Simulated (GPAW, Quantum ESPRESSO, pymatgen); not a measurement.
# How much do settings and programs move the PBE cell of Titanium?

A determination of Titanium (Acta Geologica Sinica 87 1275 2013; from the Crystallography Open Database) has the symmetry P6_3/mmc by its coordinates and, in the standard setting, a = 2.9500 Å, c = 4.6860 Å; the temperature isn't stated. Of 1 other database entry left by a screen for date, conditions and known doubts (one for each paper, copies merged, outliers from papers on other subjects dropped), 1 agrees within 0.3 % on the edges; its volume differs by -0.1 %. An edge of 2.9536 Å at 298 K is reported in arxiv:2402.07147. The database also has entries of this formula in Im-3m, Fm-3m and P6/mmm, which weren't examined. The calculations give a static lattice, without the thermal and zero-point expansion that the measured cell holds, so a cell somewhat smaller than measured can be the better one. Before PBE is judged against this, how far do numerical settings and the program move its result?

Program: Quantum ESPRESSO 7.5. Level of theory: plane-wave DFT, scalar-relativistic, without spin-orbit coupling; levels PBE, program as each step says. Results are calculated unless marked as measured.

### 1. The starting structure

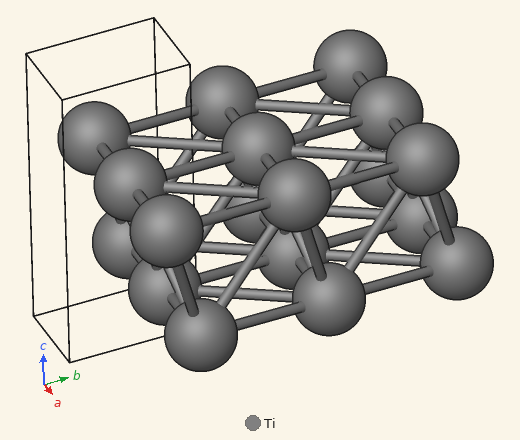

Start, viewed slightly off an axis; titanium grey. 3×3×1 cells are drawn.

### 2. PBE, the base run (Quantum ESPRESSO, GBRV 1.5 ultrasoft)

PBE is the base level; it sets the cell against which the other runs are read. The cutoff is 544 eV.

pw.in reads:

```
&control
  calculation = 'vc-relax'
  pseudo_dir = './'
  outdir = './tmp'
  disk_io = 'none'
  tstress = .true.
  tprnfor = .true.
  forc_conv_thr = 3.89e-04
  etot_conv_thr = 1.0e-4
  nstep = 60
/
&system
  ibrav = 0
  nat = 2
  ntyp = 1
  ecutwfc = 40
  ecutrho = 240
  occupations = 'smearing'
  smearing = 'fd'
  degauss = 0.00367
/
&electrons
  conv_thr = 1.0e-08
  mixing_beta = 0.4
  electron_maxstep = 120
/
&ions
/
&cell
  press_conv_thr = 0.15
/
ATOMIC_SPECIES
  Ti 47.867 ti_pbe_v1.4.uspp.F.UPF
CELL_PARAMETERS angstrom
  2.95000000 0.00000000 0.00000000
  -1.47500000 2.55477494 0.00000000
  0.00000000 0.00000000 4.68600000
ATOMIC_POSITIONS crystal
  Ti 0.33333333 0.66666667 0.25000000
  Ti 0.66666667 0.33333333 0.75000000
K_POINTS automatic
  13 13 7 0 0 0
```

Command:

```
OMP_NUM_THREADS=1 mpirun -n 4 pw.x -nk 4 -in pw.in > pw.x.log
```

Log:

```text
Program PWSCF v.7.5 starts

     This program is part of the open-source Quantum ESPRESSO suite
     for quantum simulation of materials; please cite
         "P. Giannozzi et al., J. Phys.:Condens. Matter 21 395502 (2009);
         "P. Giannozzi et al., J. Phys.:Condens. Matter 29 465901 (2017);
         "P. Giannozzi et al., J. Chem. Phys. 152 154105 (2020);
          URL
     in publications or presentations arising from this work. More details at

     Parallel version (MPI & OpenMP), running on       4 processor cores
     Number of MPI processes:                 4
     Threads/MPI process:                     1

     MPI processes distributed on     1 nodes
     96209 MiB available memory on the printing compute node when the environment starts

     Current dimensions of program PWSCF are:
     Max number of different atomic species (ntypx) = 10
     Max number of k-points (npk) =  40000
     Max angular momentum in pseudopotentials (lmaxx) =  4
     Message from routine setup:
     using ibrav=0 with symmetry is DISCOURAGED, use correct ibrav instead

     K-points division:     npool     =       4
     Subspace diagonalization in iterative solution of the eigenvalue problem:
     a serial algorithm will be used

     G-vector sticks info
     --------------------
     sticks:   dense  smooth     PW     G-vecs:    dense   smooth      PW
     Sum         511     349    109                14989     8147    1411

     Using Slab Decomposition

     bravais-lattice index     =            0
     lattice parameter (alat)  =       5.5747  a.u.
     unit-cell volume          =     238.3272 (a.u.)^3
     number of atoms/cell      =            2
     number of atomic types    =            1
     number of electrons       =        24.00
     number of Kohn-Sham states=           16
     kinetic-energy cutoff     =      40.0000  Ry
     charge density cutoff     =     240.0000  Ry
     scf convergence threshold =      1.0E-08
     mixing beta               =       0.4000
     number of iterations used =            8  plain     mixing
     energy convergence thresh.=      1.0E-04
     force convergence thresh. =      3.9E-04
     press convergence thresh. =      1.5E-01
     Exchange-correlation=  SLA  PW   PBX  PBC
                           (   1   4   3   4   0   0   0)
     nstep                     =           60

     celldm(1)=   5.574692  celldm(2)=   0.000000  celldm(3)=   0.000000
     celldm(4)=   0.000000  celldm(5)=   0.000000  celldm(6)=   0.000000

     crystal axes: (cart. coord. in units of alat)
               a(1) = (   1.000000   0.000000   0.000000 )
               a(2) = (  -0.500000   0.866025   0.000000 )
               a(3) = (   0.000000   0.000000   1.588475 )

     reciprocal axes: (cart. coord. in units 2 pi/alat)
               b(1) = (  1.000000  0.577350 -0.000000 )
               b(2) = (  0.000000  1.154701  0.000000 )
               b(3) = (  0.000000 -0.000000  0.629535 )

     PseudoPot. # 1 for Ti read from file:
     ./ti_pbe_v1.4.uspp.F.UPF
     Pseudo is Ultrasoft + core correction, Zval = 12.0
     Generated by new atomic code, or converted to UPF format
     Using radial grid of  851 points,  6 beta functions with:
                l(1) =   0
                l(2) =   0
                l(3) =   1
                l(4) =   1
                l(5) =   2
                l(6) =   2
     Q(r) pseudized with  6 coefficients,  rinner =    1.000   1.000   1.000
                                                       1.000   1.000

     atomic species   valence    mass     pseudopotential
     Ti               12.00    47.86700     Ti( 1.00)

     24 Sym. Ops., with inversion, found (12 have fractional translation)

   Cartesian axes

     site n.     atom                  positions (alat units)
         1        Ti     tau(   1) = (  -0.0000000   0.5773503   0.3971186  )
         2        Ti     tau(   2) = (   0.5000000   0.2886751   1.1913559  )

     number of k points=    84  Fermi-Dirac smearing, width (Ry)=  0.0037
     [... k-point list left out ...]

     Dense  grid:    14989 G-vectors     FFT dimensions: (  27,  27,  48)

     Smooth grid:     8147 G-vectors     FFT dimensions: (  24,  24,  36)

     Estimated max dynamical RAM per process >      28.68 MB

     Estimated total dynamical RAM >     103.73 MB

     Check: negative core charge=   -0.000010

     Initial potential from superposition of free atoms

     starting charge      21.9999, renormalised to      24.0000

     negative rho (up, down):  3.356E-03 0.000E+00
     Starting wfcs are   20 randomized atomic wfcs

     total cpu time spent up to now is        0.6 secs

     per-process dynamical memory:    20.1 Mb

     Self-consistent Calculation

     iteration #  1     ecut=    40.00 Ry     beta= 0.40
     Davidson diagonalization with overlap
     ethr =  1.00E-02,  avg # of iterations =  3.8

     negative rho (up, down):  3.388E-03 0.000E+00

     total cpu time spent up to now is        1.3 secs

     total energy              =    -238.31137425 Ry
     estimated scf accuracy    <       1.26498479 Ry

     iteration #  2     ecut=    40.00 Ry     beta= 0.40
     Davidson diagonalization with overlap
     ethr =  5.27E-03,  avg # of iterations =  2.0

[...]
kinetic-energy cutoff     =      40.0000  Ry
     charge density cutoff     =     240.0000  Ry
     scf convergence threshold =      1.0E-10
     mixing beta               =       0.4000
     number of iterations used =            8  plain     mixing
     press convergence thresh. =      1.5E-01
     Exchange-correlation=  SLA  PW   PBX  PBC
                           (   1   4   3   4   0   0   0)

     celldm(1)=   5.574692  celldm(2)=   0.000000  celldm(3)=   0.000000
     celldm(4)=   0.000000  celldm(5)=   0.000000  celldm(6)=   0.000000

     crystal axes: (cart. coord. in units of alat)
               a(1) = (   0.996021   0.000000   0.000000 )
               a(2) = (  -0.498010   0.862579   0.000000 )
               a(3) = (  -0.000000  -0.000000   1.577173 )

     reciprocal axes: (cart. coord. in units 2 pi/alat)
               b(1) = (  1.003995  0.579657  0.000000 )
               b(2) = ( -0.000000  1.159314  0.000000 )
               b(3) = ( -0.000000 -0.000000  0.634046 )

     PseudoPot. # 1 for Ti read from file:
     ./ti_pbe_v1.4.uspp.F.UPF
     Pseudo is Ultrasoft + core correction, Zval = 12.0
     Generated by new atomic code, or converted to UPF format
     Using radial grid of  851 points,  6 beta functions with:
                l(1) =   0
                l(2) =   0
                l(3) =   1
                l(4) =   1
                l(5) =   2
                l(6) =   2
     Q(r) pseudized with  6 coefficients,  rinner =    1.000   1.000   1.000
                                                       1.000   1.000

     atomic species   valence    mass     pseudopotential
     Ti               12.00    47.86700     Ti( 1.00)

     24 Sym. Ops., with inversion, found (12 have fractional translation)

   Cartesian axes

     site n.     atom                  positions (alat units)
         1        Ti     tau(   1) = (  -0.0000000   0.5750528   0.3942931  )
         2        Ti     tau(   2) = (   0.4980104   0.2875264   1.1828794  )

     number of k points=    84  Fermi-Dirac smearing, width (Ry)=  0.0037
     [... k-point list left out ...]

     Dense  grid:    14797 G-vectors     FFT dimensions: (  27,  27,  48)

     Smooth grid:     8075 G-vectors     FFT dimensions: (  24,  24,  36)

     Estimated max dynamical RAM per process >      28.47 MB

     Estimated total dynamical RAM >     103.06 MB

     Check: negative core charge=   -0.000010

     Initial potential from superposition of free atoms

     starting charge      21.9999, renormalised to      24.0000

[...]
Starting wfcs are   20 randomized atomic wfcs

[...]
per-process dynamical memory:    33.1 Mb

     Self-consistent Calculation

[...]
c_bands:  1 eigenvalues not converged
     c_bands:  3 eigenvalues not converged
     c_bands:  1 eigenvalues not converged
     c_bands:  1 eigenvalues not converged
[...]
total energy              =    -238.50171569 Ry
[...]
iteration #  9     ecut=    40.00 Ry     beta= 0.40
     Davidson diagonalization with overlap
     ethr =  2.28E-09,  avg # of iterations =  2.5

[...]
total cpu time spent up to now is       34.3 secs

     total energy              =    -238.50171580 Ry
     estimated scf accuracy    <       0.00000002 Ry

     iteration # 10     ecut=    40.00 Ry     beta= 0.40
     Davidson diagonalization with overlap
     ethr =  7.65E-11,  avg # of iterations =  4.5

[...]
total cpu time spent up to now is       34.9 secs

     total energy              =    -238.50171581 Ry
     estimated scf accuracy    <       0.00000002 Ry

     iteration # 11     ecut=    40.00 Ry     beta= 0.40
     Davidson diagonalization with overlap
     ethr =  7.65E-11,  avg # of iterations =  2.1

     negative rho (up, down):  2.427E-03 0.000E+00

     total cpu time spent up to now is       35.4 secs

     total energy              =    -238.50171581 Ry
     estimated scf accuracy    <          1.3E-09 Ry

     iteration # 12     ecut=    40.00 Ry     beta= 0.40
     Davidson diagonalization with overlap
     ethr =  5.61E-12,  avg # of iterations =  4.4

     negative rho (up, down):  2.427E-03 0.000E+00

     total cpu time spent up to now is       36.1 secs

     total energy              =    -238.50171581 Ry
     estimated scf accuracy    <          7.8E-10 Ry

     iteration # 13     ecut=    40.00 Ry     beta= 0.40
     Davidson diagonalization with overlap
     ethr =  3.23E-12,  avg # of iterations =  2.0

     negative rho (up, down):  2.427E-03 0.000E+00

     total cpu time spent up to now is       36.6 secs

     End of self-consistent calculation
     [... eigenvalues left out ...]
     the Fermi energy is    13.3889 ev

!    total energy              =    -238.50171581 Ry
     estimated scf accuracy    <          6.9E-11 Ry
     smearing contrib. (-TS)   =      -0.00131968 Ry
     internal energy E=F+TS    =    -238.50039613 Ry

     The total energy is F=E-TS. E is the sum of the following terms:
     one-electron contribution =     -81.08954837 Ry
     hartree contribution      =      48.52447721 Ry
     xc contribution           =     -36.07443898 Ry
     ewald contribution        =    -169.86088600 Ry

     convergence has been achieved in  13 iterations

     negative rho (up, down):  2.427E-03 0.000E+00

     Forces acting on atoms (cartesian axes, Ry/au):

     atom    1 type  1   force =     0.00000000    0.00000000    0.00000000
     atom    2 type  1   force =    -0.00000000   -0.00000000   -0.00000000

     Total force =     0.000000     Total SCF correction =     0.000000

     Computing stress (Cartesian axis) and pressure

     negative rho (up, down):  2.427E-03 0.000E+00
          total   stress  (Ry/bohr**3)                   (kbar)     P=       -0.08
  -0.00000052  -0.00000000   0.00000000           -0.08       -0.00        0.00
  -0.00000000  -0.00000052   0.00000000           -0.00       -0.08        0.00
   0.00000000   0.00000000  -0.00000067            0.00        0.00       -0.10

     Message from routine punch:
     Nothing written, as per user request (disk_io='none')

     [... timings left out ...]
=------------------------------------------------------------------------------=
   JOB DONE.
=------------------------------------------------------------------------------=
```

Run time: 37 s. Hardware: 4 MPI ranks of Arm Neoverse V1, shared host; peak memory 0.26 GiB.

Relaxation path:

```tsv
step	energy less that of the first step (eV)	largest force (eV/Å)	volume (Å³)
1	0.0000	0.0000	35.32
2	-0.0023	0.0000	35.02
3	-0.0029	0.0000	34.78
4	-0.0029	0.0000	34.78
5	-0.0029	0.0000	34.78
6	-0.0029	0.0000	34.79
7	-0.0029	0.0000	34.79
8	-0.0028	0.0000	34.79
```

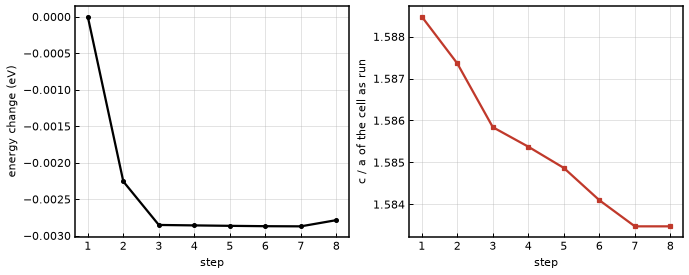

Energy and cell shape along the relaxation.

```tsv
conventional cell, symmetrised	before	after	change
a (Å)	2.950	2.938	-0.4 %
b (Å)	2.950	2.938	-0.4 %
c (Å)	4.686	4.653	-0.7 %
volume (Å³/atom)	17.66	17.39	-1.5 %
```

Final coordinates:

```cif
data_structure
_symmetry_space_group_name_H-M 'P 1'
_symmetry_Int_Tables_number 1
_cell_length_a 2.9383
_cell_length_b 2.9383
_cell_length_c 4.6527
_cell_angle_alpha 90.000
_cell_angle_beta 90.000
_cell_angle_gamma 120.000
_cell_volume 34.79
loop_
_atom_site_label
_atom_site_type_symbol
_atom_site_fract_x
_atom_site_fract_y
_atom_site_fract_z
_atom_site_occupancy
Ti1 Ti 0.33333 0.66667 0.25000 1
Ti2 Ti 0.66667 0.33333 0.75000 1
```

Quantum ESPRESSO ends a cell relaxation with one calculation on a basis chosen anew, whose energy isn't comparable with those of the walk. The program keeps the symmetry of the start, so no distortion to lower symmetry was tested.

Conventional cell: a = 2.9383 Å (-0.40 %), c = 4.6527 Å (-0.71 %); volume 17.393 Å³ an atom.

PBE: volume error -1.5 %.

### 3. PBE, k-mesh 6×6×4

This run takes the base input with another k-mesh, to see whether the cell has converged in Brillouin-zone sampling.

pw.in, as its differences from that of step 2:

```diff
@@ -41,2 +41,2 @@
 K_POINTS automatic
-  13 13 7 0 0 0
+  6 6 4 0 0 0
```

Log:

```text
[banner, memory and clock lines left out]
Program PWSCF v.7.5 starts

          URL

     Message from routine setup:
     using ibrav=0 with symmetry is DISCOURAGED, use correct ibrav instead

     G-vector sticks info

     bravais-lattice index     =            0
     lattice parameter (alat)  =       5.5747  a.u.
     unit-cell volume          =     238.3272 (a.u.)^3
     number of atoms/cell      =            2
[...]
Computing stress (Cartesian axis) and pressure

     negative rho (up, down):  2.423E-03 0.000E+00
          total   stress  (Ry/bohr**3)                   (kbar)     P=        0.07
[...]
-0.00000000   0.00000044   0.00000000           -0.00        0.07        0.00
   0.00000000   0.00000000   0.00000054            0.00        0.00        0.08

     Message from routine punch:
     Nothing written, as per user request (disk_io='none')

     [... timings left out ...]
[key lines of the parts left out:]
!    total energy              =    -238.50089509 Ry
the Fermi energy is    13.4458 ev
convergence has been achieved in  13 iterations
```

Wall time 14 s (4 MPI ranks); peak memory 0.24 GiB; 55 s of CPU time.

Conventional cell: a = 2.9268 Å (-0.79 %), c = 4.6891 Å (+0.07 %); volume 17.393 Å³ an atom.

PBE, k-mesh 6×6×4: volume error -1.5 %, against -1.5 % for PBE; the edges move by 0.78 % at most.

### 4. PBE, cutoff 735 eV

This run takes the base input with another plane-wave cutoff, for wavefunctions and density alike. Stress converges more slowly with the basis than energy does, so cells feel a low cutoff first.

pw.in, as its differences from that of step 3:

```diff
@@ -15,4 +15,4 @@
   ntyp = 1
-  ecutwfc = 40
-  ecutrho = 240
+  ecutwfc = 54
+  ecutrho = 324
   occupations = 'smearing'
@@ -41,2 +41,2 @@
 K_POINTS automatic
-  6 6 4 0 0 0
+  13 13 7 0 0 0
```

Log:

```text
[banner, memory and clock lines left out]
Program PWSCF v.7.5 starts

          URL

     Message from routine setup:
     using ibrav=0 with symmetry is DISCOURAGED, use correct ibrav instead

     G-vector sticks info

     bravais-lattice index     =            0
     lattice parameter (alat)  =       5.5747  a.u.
     unit-cell volume          =     238.3272 (a.u.)^3
     number of atoms/cell      =            2
[...]
Computing stress (Cartesian axis) and pressure

     negative rho (up, down):  1.320E-03 0.000E+00
          total   stress  (Ry/bohr**3)                   (kbar)     P=        0.05
[...]
-0.00000000   0.00000033   0.00000000           -0.00        0.05        0.00
   0.00000000   0.00000000   0.00000036            0.00        0.00        0.05

     Message from routine punch:
     Nothing written, as per user request (disk_io='none')

     [... timings left out ...]
[key lines of the parts left out:]
!    total energy              =    -238.50183497 Ry
the Fermi energy is    13.3887 ev
convergence has been achieved in  13 iterations
```

Elapsed: 58 s, on 4 MPI ranks; peak memory 0.31 GiB.

Conventional cell: a = 2.9383 Å (-0.40 %), c = 4.6526 Å (-0.71 %); volume 17.393 Å³ an atom.

PBE, cutoff 735 eV: volume error -1.5 %, against -1.5 % for PBE; the edges move by 0.00 % at most.

### 5. PBE, k-mesh 10×10×5

This run takes the base input with another k-mesh, to see whether the cell has converged in Brillouin-zone sampling.

pw.in, as its differences from that of step 4:

```diff
@@ -15,4 +15,4 @@
   ntyp = 1
-  ecutwfc = 54
-  ecutrho = 324
+  ecutwfc = 40
+  ecutrho = 240
   occupations = 'smearing'
@@ -41,2 +41,2 @@
 K_POINTS automatic
-  13 13 7 0 0 0
+  10 10 5 0 0 0
```

Log:

```text
[banner, memory and clock lines left out]
Program PWSCF v.7.5 starts

          URL

     Message from routine setup:
     using ibrav=0 with symmetry is DISCOURAGED, use correct ibrav instead

     G-vector sticks info

     bravais-lattice index     =            0
     lattice parameter (alat)  =       5.5747  a.u.
     unit-cell volume          =     238.3272 (a.u.)^3
     number of atoms/cell      =            2
[...]
Computing stress (Cartesian axis) and pressure

     negative rho (up, down):  2.425E-03 0.000E+00
          total   stress  (Ry/bohr**3)                   (kbar)     P=        0.11
[...]
0.00000000   0.00000077  -0.00000000            0.00        0.11       -0.00
  -0.00000000  -0.00000000   0.00000080           -0.00       -0.00        0.12

     Message from routine punch:
     Nothing written, as per user request (disk_io='none')

     [... timings left out ...]
[key lines of the parts left out:]
!    total energy              =    -238.50170335 Ry
the Fermi energy is    13.3868 ev
convergence has been achieved in  11 iterations
```

The job ended after 20 s (4 MPI ranks; peak memory 0.25 GiB; 78 s of CPU time).

Conventional cell: a = 2.9389 Å (-0.38 %), c = 4.6469 Å (-0.83 %); volume 17.380 Å³ an atom.

PBE, k-mesh 10×10×5: volume error -1.6 %, against -1.5 % for PBE; the edges move by 0.12 % at most.

(Part 1 of 2 ends here.)

[Logs are printed without paths, hosts, clocks, repeated set-up lines and the standing remarks that a program may print on its own settings, such as how far it seeks lower states.]

[Hosts, paths, dates, database ids (printed as entryN), source tags and the programs' standing remarks are cut or masked in the printed files.]

[Quantum ESPRESSO's closing line is left out.]
